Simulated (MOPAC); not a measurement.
# AM1 run of O2 (SMILES O=O)

Aim: a structure relaxation of O2. 

Program for the calculation: MOPAC 23.2.5.

8 further runs of the same task are left out: 8 set aside as unsound or not needed.

### Step 1. Starting point

The species is O2 (2 atoms), meant as a triplet with charge 0. As SMILES, `O=O`. All atoms were displaced at random from a relaxed shape. The run starts from this shape.

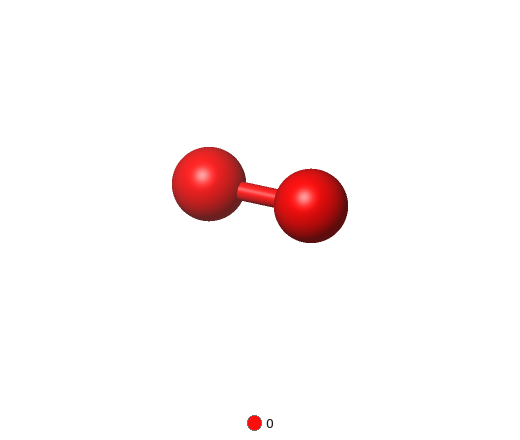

The structure, seen from a chosen angle (oxygen red).

### Step 2. A structure relaxation at AM1

job.mop

```
AM1 TRIPLET GNORM=0.02 DISP CYCLES=300 UHF BONDS PRECISE AUX(PRECISION=6) THREADS=1
O2, AM1
O=O
O      0.504903    -0.159174     0.260370
O     -0.523886     0.158531    -0.261944
```

Run with:

```
mopac job.mop
```

Q: Predict the results. Wanted: total energy at the end; dipole moment; HOMO energy; LUMO energy; bond length; heat of formation; ⟨S²⟩.

**Answer.** As computed:

At AM1:

```
                  quantity           value
   total energy at the end    -23.46694 Eh
             dipole moment          0.00 D
HOMO energy (over α and β)       -11.71 eV
LUMO energy (over α and β)         0.73 eV
               bond length         1.085 Å
         heat of formation  -27.8 kcal/mol
                      ⟨S²⟩           2.002
```

What this shows: At the final geometry: Bond lengths: O1–O2 1.085 Å. The optimisation took 5 steps and changed the energy by -0.695 eV. Experiment gives 1.208 Å for the bond length (Huber and Herzberg, Constants of Diatomic Molecules), so the computed value is 0.123 Å (10 %) too low.

**Sources of the measured values.**

From Huber and Herzberg, Constants of Diatomic Molecules, for the gas: bond length 1.20752 Å.

Timing: the MOPAC run behind this (2 atoms in its input) took 0.04 s of wall time on one thread of Arm Neoverse N1. The host was shared with other jobs.
